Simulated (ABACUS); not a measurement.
**Band-structure run of Ni**

Ni (Fm-3m, 1 atom in the cell), computed with Kohn-Sham DFT of a periodic cell, SCAN, SG15 ONCV 1.2 PBE, spin-polarised (ABACUS 3.10.1).

The structure derives from a Materials Project entry. It belongs to a series of runs on one base structure; here: bands on the converged density.

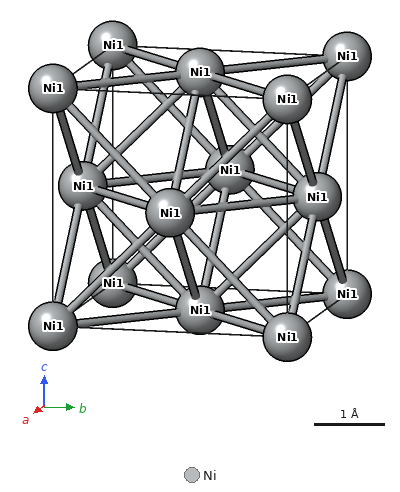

Figure 1. The input geometry (ball-and-stick view of the cell 4 times as large as that of the calculation, set on its symmetry axes, seen slightly off an axis; atoms are numbered from 1 in the order of the input).

## Input
```
INPUT_PARAMETERS
suffix              Ni
calculation         nscf
basis_type          pw
pseudo_dir          ./
symmetry            -1
dft_functional      scan
ecutwfc             113.0
pseudo_rcut         10
nspin               2
nbands              20
ks_solver           dav
smearing_method     fd
smearing_sigma      0.00367493
scf_thr             1e-08
scf_nmax            100
mixing_type         broyden
mixing_beta         0.4
mixing_tau          1
init_chg            file
pw_diag_thr         1e-07
out_band            1
kpar                4
```

## File STRU
```
ATOMIC_SPECIES
Ni 58.6934 Ni_ONCV_PBE-1.2.upf

LATTICE_CONSTANT
1.8897261246

LATTICE_VECTORS
-1.7375729330 0.0000000000 1.7375729330
0.0000000000 1.7375729330 1.7375729330
-1.7375729330 1.7375729330 0.0000000000

ATOMIC_POSITIONS
Direct

Ni
0.0
1
0.0000000000 0.0000000000 0.0000000000 1 1 1 mag 1
```

## File KPT
```
K_POINTS
12
Line
0.00000000 0.00000000 0.00000000 10 // G
0.50000000 0.00000000 0.50000000 10 // X
0.50000000 0.25000000 0.75000000 10 // W
0.37500000 0.37500000 0.75000000 10 // K
0.00000000 0.00000000 0.00000000 10 // G
0.50000000 0.50000000 0.50000000 10 // L
0.62500000 0.25000000 0.62500000 10 // U
0.50000000 0.25000000 0.75000000 10 // W
0.50000000 0.50000000 0.50000000 10 // L
0.37500000 0.37500000 0.75000000 1 // K
0.62500000 0.25000000 0.62500000 10 // U
0.50000000 0.00000000 0.50000000 1 // X
```

Hardware: 4 threads of Intel Xeon (Sapphire Rapids), 16 GiB of memory available, shared host.

Launched with:
```bash
OMP_NUM_THREADS=1 mpirun -np 4 abacus > log
```

## Output
```
ABACUS v3.10.1

               Atomic-orbital Based Ab-initio Computation at UStc

 ------------------------------------------------------------------------------------

 READING GENERAL INFORMATION
                           global_out_dir = OUT.Ni/
                           global_in_card = INPUT
                               pseudo_dir = ./
                              orbital_dir =
                                    DSIZE = 4
                                    GSIZE = 1

 READING UNITCELL INFORMATION
                                    ntype = 1
                  lattice constant (Bohr) = 1.88973
              lattice constant (Angstrom) = 1

 READING ATOM TYPE 1
                               atom label = Ni
                      L=0, number of zeta = 1
                      L=1, number of zeta = 1
                      L=2, number of zeta = 1
             number of atom for this type = 1
               magnetization of element 1 = 1

                        TOTAL ATOM NUMBER = 1
DIRECT COORDINATES
    atom                   x                   y                   z     mag                  vx                  vy                  vz
taud_Ni1            0.0000000000        0.0000000000        0.0000000000  1.0000        0.0000000000        0.0000000000        0.0000000000

                          Volume (Bohr^3) = 70.8037
                             Volume (A^3) = 10.492

 Lattice vectors: (Cartesian coordinate: in unit of a_0)
             -1.73757                  +0            +1.73757
                   +0            +1.73757            +1.73757
             -1.73757            +1.73757                  +0
 Reciprocal vectors: (Cartesian coordinate: in unit of 2 pi/a_0)
            -0.287758           -0.287758           +0.287758
            +0.287758           +0.287758           +0.287758
            -0.287758           +0.287758           -0.287758
 The esolver type has been set to : ksdft_pw

                PAO radial cut off (Bohr) = 10

 Read in pseudopotential file is Ni_ONCV_PBE-1.2.upf
                     pseudopotential type = NC
          exchange-correlation functional = PBE
                 nonlocal core correction = 0
                        valence electrons = 18
                                     lmax = 2
                           number of zeta = 0
                     number of projectors = 6
                           L of projector = 0
                           L of projector = 0
                           L of projector = 1
                           L of projector = 1
                           L of projector = 2
                           L of projector = 2
 XC functional updated to : scan
          exchange-correlation functional = SCAN
     initial pseudo atomic orbital number = 0
 The readin total magnetization is 1

 SETUP THE ELECTRONS NUMBER
            electron number of element Ni = 18
      total electron number of element Ni = 18
            AUTOSET number of electrons:  = 18
                           occupied bands = 9
                                   NBANDS = 20
                                   NLOCAL = 9

%%%%%%%%%%%%%%%%%%%%%%%%%%%%%%%%%%%%%%%%%%%%%%%%%%%%%%%%%%%%%%%%%%%%%%%%%%%%%%%%%%%%%%%%%%%%%%%%%%%%%%%%%%
 Warning: the number of valence electrons in pseudopotential > 10 for Ni: [Ar] 3d8 4s2
 Pseudopotentials with additional electrons can yield (more) accurate outcomes, but may be less efficient.
 If you're confident that your chosen pseudopotential is appropriate, you can safely ignore this warning.
%%%%%%%%%%%%%%%%%%%%%%%%%%%%%%%%%%%%%%%%%%%%%%%%%%%%%%%%%%%%%%%%%%%%%%%%%%%%%%%%%%%%%%%%%%%%%%%%%%%%%%%%%%

 SETUP THE PLANE WAVE BASIS
 energy cutoff for charge/potential (unit:Ry) = 452
            fft grid for charge/potential = [ 32, 32, 32 ]
                        fft grid division = [ 1, 1, 1 ]
        big fft grid for charge/potential = [ 32, 32, 32 ]
                                     nbxx = 32768
                                     nrxx = 32768

 SETUP PLANE WAVES FOR CHARGE/POTENTIAL
                    number of plane waves = 11575
                         number of sticks = 673

 PARALLEL PW FOR CHARGE/POTENTIAL
     PROC   COLUMNS(POT)             PW
        1            673          11575
 --------------- sum -------------------
        1            673          11575
                            number of |g| = 167
                                  max |g| = 40.7398
                                  min |g| = 0

----------- Double Check Mixing Parameters Begin ------------
mixing_type: broyden
mixing_beta: 0.4
mixing_gg0: 1
mixing_gg0_min: 0.1
mixing_beta_mag: 1.6
mixing_gg0_mag: 0
mixing_ndim: 8
----------- Double Check Mixing Parameters End ------------

 SETUP K-POINTS
                                    nspin = 2
                                   nkstot = 102
K-POINTS DIRECT COORDINATES
 KPOINTS    DIRECT_X    DIRECT_Y    DIRECT_Z  WEIGHT
       1  0.00000000  0.00000000  0.00000000  1.0000
       2  0.05000000  0.00000000  0.05000000  1.0000
       3  0.10000000  0.00000000  0.10000000  1.0000
       4  0.15000000  0.00000000  0.15000000  1.0000
       5  0.20000000  0.00000000  0.20000000  1.0000
       6  0.25000000  0.00000000  0.25000000  1.0000
       7  0.30000000  0.00000000  0.30000000  1.0000
       8  0.35000000  0.00000000  0.35000000  1.0000
       9  0.40000000  0.00000000  0.40000000  1.0000
      10  0.45000000  0.00000000  0.45000000  1.0000
      11  0.50000000  0.00000000  0.50000000  1.0000
      12  0.50000000  0.02500000  0.52500000  1.0000
      13  0.50000000  0.05000000  0.55000000  1.0000
      14  0.50000000  0.07500000  0.57500000  1.0000
      15  0.50000000  0.10000000  0.60000000  1.0000
      16  0.50000000  0.12500000  0.62500000  1.0000
      17  0.50000000  0.15000000  0.65000000  1.0000
      18  0.50000000  0.17500000  0.67500000  1.0000
      19  0.50000000  0.20000000  0.70000000  1.0000
      20  0.50000000  0.22500000  0.72500000  1.0000
      21  0.50000000  0.25000000  0.75000000  1.0000
      22  0.48750000  0.26250000  0.75000000  1.0000
      23  0.47500000  0.27500000  0.75000000  1.0000
      24  0.46250000  0.28750000  0.75000000  1.0000
      25  0.45000000  0.30000000  0.75000000  1.0000
      26  0.43750000  0.31250000  0.75000000  1.0000
      27  0.42500000  0.32500000  0.75000000  1.0000
      28  0.41250000  0.33750000  0.75000000  1.0000
      29  0.40000000  0.35000000  0.75000000  1.0000
      30  0.38750000  0.36250000  0.75000000  1.0000
[... 72 further k points ...]

           k-point number in this process = 26
       minimum distributed K point number = 25
                             nks(nspin=2) = 52
                          nkstot(nspin=2) = 204

[... K-POINTS CARTESIAN COORDINATES: 52 rows ...]

[... K-POINTS DIRECT COORDINATES: 52 rows ...]

 SETUP PLANE WAVES FOR WAVE FUNCTIONS
     energy cutoff for wavefunc (unit:Ry) = 113
              fft grid for wave functions = [ 32, 32, 32 ]
                    number of plane waves = 1917
                         number of sticks = 199

 PARALLEL PW FOR WAVE FUNCTIONS
     PROC   COLUMNS(POT)             PW
        1            199           1917
 --------------- sum -------------------
        1            199           1917

 SETUP NONLOCAL PSEUDOPOTENTIALS IN PLANE WAVE BASIS
 Ni non-local projectors:
 projector 1 L=0
 projector 2 L=0
 projector 3 L=1
 projector 4 L=1
 projector 5 L=2
 projector 6 L=2
      TOTAL NUMBER OF NONLOCAL PROJECTORS = 18

 Init Non-Local PseudoPotential table :
 Init Non-Local-Pseudopotential done.

                                     npwx = 1459

 -------------------------------------------
 NONSELF-CONSISTENT
 -------------------------------------------
                                 init_chg = file
 try to read charge from file
 Read in the charge density: OUT.Ni//Ni-CHARGE-DENSITY.restart
 try to read kinetic energy density from file
 Read in the kinetic energy density: OUT.Ni//Ni-TAU-DENSITY.restart

 PW ALGORITHM --------------- ION=   1  ELEC=   1--------------------------------
 k(1/204) Iter steps (avg)=11 threshold=1e-07
 k(2/204) Iter steps (avg)=11 threshold=1e-07
 k(3/204) Iter steps (avg)=13 threshold=1e-07
 k(4/204) Iter steps (avg)=15 threshold=1e-07
 k(5/204) Iter steps (avg)=12 threshold=1e-07
 k(6/204) Iter steps (avg)=11 threshold=1e-07
 k(7/204) Iter steps (avg)=11 threshold=1e-07
 k(8/204) Iter steps (avg)=11 threshold=1e-07
 k(9/204) Iter steps (avg)=12 threshold=1e-07
 k(10/204) Iter steps (avg)=27 threshold=1e-07
 k(11/204) Iter steps (avg)=17 threshold=1e-07
 k(12/204) Iter steps (avg)=24 threshold=1e-07
 k(13/204) Iter steps (avg)=15 threshold=1e-07
 k(14/204) Iter steps (avg)=16 threshold=1e-07
 k(15/204) Iter steps (avg)=15 threshold=1e-07
 k(16/204) Iter steps (avg)=14 threshold=1e-07
 k(17/204) Iter steps (avg)=13 threshold=1e-07
 k(18/204) Iter steps (avg)=13 threshold=1e-07
 k(19/204) Iter steps (avg)=12 threshold=1e-07
 k(20/204) Iter steps (avg)=12 threshold=1e-07
 k(21/204) Iter steps (avg)=12 threshold=1e-07
 k(22/204) Iter steps (avg)=12 threshold=1e-07
 k(23/204) Iter steps (avg)=12 threshold=1e-07
 k(24/204) Iter steps (avg)=19 threshold=1e-07
 k(25/204) Iter steps (avg)=15 threshold=1e-07
 k(26/204) Iter steps (avg)=16 threshold=1e-07
 k(27/204) Iter steps (avg)=12 threshold=1e-07
 k(28/204) Iter steps (avg)=11 threshold=1e-07
 k(29/204) Iter steps (avg)=12 threshold=1e-07
 k(30/204) Iter steps (avg)=14 threshold=1e-07
 k(31/204) Iter steps (avg)=11 threshold=1e-07
 k(32/204) Iter steps (avg)=11 threshold=1e-07
 k(33/204) Iter steps (avg)=11 threshold=1e-07
 k(34/204) Iter steps (avg)=11 threshold=1e-07
 k(35/204) Iter steps (avg)=12 threshold=1e-07
 k(36/204) Iter steps (avg)=33 threshold=1e-07
 k(37/204) Iter steps (avg)=23 threshold=1e-07
 k(38/204) Iter steps (avg)=23 threshold=1e-07
 k(39/204) Iter steps (avg)=14 threshold=1e-07
 k(40/204) Iter steps (avg)=14 threshold=1e-07
 k(41/204) Iter steps (avg)=13 threshold=1e-07
 k(42/204) Iter steps (avg)=15 threshold=1e-07
 k(43/204) Iter steps (avg)=13 threshold=1e-07
 k(44/204) Iter steps (avg)=14 threshold=1e-07
 k(45/204) Iter steps (avg)=12 threshold=1e-07
 k(46/204) Iter steps (avg)=12 threshold=1e-07
 k(47/204) Iter steps (avg)=12 threshold=1e-07
 k(48/204) Iter steps (avg)=13 threshold=1e-07
 k(49/204) Iter steps (avg)=12 threshold=1e-07
 k(50/204) Iter steps (avg)=19 threshold=1e-07
 k(51/204) Iter steps (avg)=26 threshold=1e-07
 k(52/204) Iter steps (avg)=20 threshold=1e-07
[... levels at 52 k points of this process ...]

          total magnetism (Bohr mag/cell) = 0.699004
       absolute magnetism (Bohr mag/cell) = 0.922964
                        nelec for spin up = 9.34950
                      nelec for spin down = 8.65050

 Density error is 0.00000000000
                          Error Threshold = 1.00000000000e-07
----------------------------------------------------------
     Energy           Rydberg                 eV
----------------------------------------------------------
 E_KohnSham     -308.1547668438      -4192.6606949367
 E_KS(sigma->0) -308.1543216263      -4192.6546374427
 E_Harris       -308.1547668438      -4192.6606949367
 E_band         -19.5083878314       -265.4252333008
 E_one_elec     -125.7179273983      -1710.4801533669
 E_Hartree      73.9624931481        1006.3113450998
 E_xc           -30.1949110430       -410.8228407884
 E_Ewald        -226.2035311157      -3077.6569308932
 E_entropy(-TS) -0.0008904349        -0.0121149880
 E_descf        0.0000000000         0.0000000000
 E_exx          0.0000000000         0.0000000000
 E_Fermi        1.5502575088         21.0923354870
----------------------------------------------------------

 charge density convergence is achieved
 final etot is -4192.6606949 eV
 EFERMI = 21.092335487 eV

 STATE ENERGY(eV) AND OCCUPATIONS    NSPIN == 2
SPIN UP :
 1/26 kpoint (Cartesian) = 0.0000 0.0000 0.0000 (1459 pws)
       1       -86.5828     0.00980392
       2       -46.0742     0.00980392
       3       -46.0742     0.00980392
       4       -46.0742     0.00980392
       5        11.2252     0.00980392
       6        17.5798     0.00980392
       7        17.5798     0.00980392
       8        17.5798     0.00980392
       9        19.0232     0.00980392
      10        19.0232     0.00980392
      11        45.6940        0.00000
      12        50.2524        0.00000
      13        50.2524        0.00000
      14        50.2524        0.00000
      15        52.6980        0.00000
      16        52.6980        0.00000
      17        52.6980        0.00000
      18        56.1690        0.00000
      19        63.6229        0.00000
      20        63.6229        0.00000

 2/26 kpoint (Cartesian) = -0.028776 0.0000 0.0000 (1443 pws)
       1       -86.5815     0.00980392
       2       -46.0802     0.00980392
       3       -46.0765     0.00980392
       4       -46.0765     0.00980392
       5        11.3643     0.00980392
       6        17.5303     0.00980392
       7        17.6187     0.00980392
       8        17.6187     0.00980392
       9        18.9774     0.00980392
      10        19.0412     0.00980392
      11        45.3760        0.00000
      12        48.9822        0.00000
      13        48.9822        0.00000
      14        49.4987        0.00000
      15        53.3175        0.00000
      16        53.9744        0.00000
      17        53.9744        0.00000
      18        56.9677        0.00000
      19        60.7259        0.00000
      20        63.9200        0.00000

 3/26 kpoint (Cartesian) = -0.057552 0.0000 0.0000 (1435 pws)
       1       -86.5777     0.00980392
       2       -46.0975     0.00980392
       3       -46.0831     0.00980392
       4       -46.0831     0.00980392
       5        11.7753     0.00980392
       6        17.3877     0.00980392
       7        17.7340     0.00980392
       8        17.7340     0.00980392
       9        18.8486     0.00980392
      10        19.0935     0.00980392
      11        44.6587        0.00000
      12        47.0025        0.00000
      13        47.0025        0.00000
      14        47.9565        0.00000
      15        54.9325        0.00000
      16        55.9831        0.00000
      17        55.9831        0.00000
      18        56.3282        0.00000
      19        59.8307        0.00000
      20        64.8024        0.00000

 4/26 kpoint (Cartesian) = -0.086327 0.0000 0.0000 (1431 pws)
       1       -86.5717     0.00980392
       2       -46.1243     0.00980392
       3       -46.0934     0.00980392
       4       -46.0934     0.00980392
       5        12.4360     0.00980392
       6        17.1691     0.00980392
       7        17.9210     0.00980392
       8        17.9210     0.00980392
       9        18.6654     0.00980392
      10        19.1753     0.00980392
      11        43.8654        0.00000
      12        45.0087        0.00000
      13        45.0087        0.00000
      14        46.2158        0.00000
      15        53.1605        0.00000
      16        57.2006        0.00000
      17        58.0668        0.00000
      18        58.0668        0.00000
      19        62.0654        0.00000
      20        65.4901        0.00000

 5/26 kpoint (Cartesian) = -0.11510 0.0000 0.0000 (1435 pws)
       1       -86.5642     0.00980392
       2       -46.1577     0.00980392
       3       -46.1063     0.00980392
       4       -46.1063     0.00980392
       5        13.2964     0.00980392
       6        16.8994     0.00980392
       7        18.1712     0.00980392
       8        18.1712     0.00980392
       9        18.4895     0.00980392
      10        19.2793     0.00980392
      11        43.1097        0.00000
      12        43.1097        0.00000
      13        43.1469        0.00000
      14        44.2704        0.00000
      15        50.3189        0.00000
      16        59.9426        0.00000
      17        60.1884        0.00000
      18        60.1884        0.00000
      19        64.5256        0.00000
      20        65.8018        0.00000

 6/26 kpoint (Cartesian) = -0.14388 0.0000 0.0000 (1427 pws)
       1       -86.5559     0.00980392
       2       -46.1944     0.00980392
       3       -46.1207     0.00980392
       4       -46.1207     0.00980392
       5        14.2415     0.00980392
       6        16.6076     0.00980392
       7        18.4493     0.00980392
       8        18.4698     0.00980392
       9        18.4698     0.00980392
      10        19.3955     0.00980392
      11        41.3627        0.00000
      12        41.3627        0.00000
      13        41.9209        0.00000
      14        42.5507        0.00000
      15        48.2561        0.00000
      16        62.3851        0.00000
      17        62.3851        0.00000
      18        63.0773        0.00000
      19        66.2033        0.00000
      20        66.8424        0.00000

[... levels at 46 further k points ...]

 --------------------------------------------
 !FINAL_ETOT_IS -4192.660694936720 eV
 --------------------------------------------

 Output bands in file: OUT.Ni/BANDS_1.dat

 Output bands in file: OUT.Ni/BANDS_2.dat
```

## Summary

- outcome: converged
- space group (tolerance 0.01 Å): Fm-3m (225)
- electrons treated: 18
- Fermi energy of the self-consistent step: 20.842 eV
- net moment of the cell: 0.70 μB
- integrated absolute moment: 0.92 μB
- wall time: 14 s (CPU time 57 s)
- peak memory: 0.36 GiB
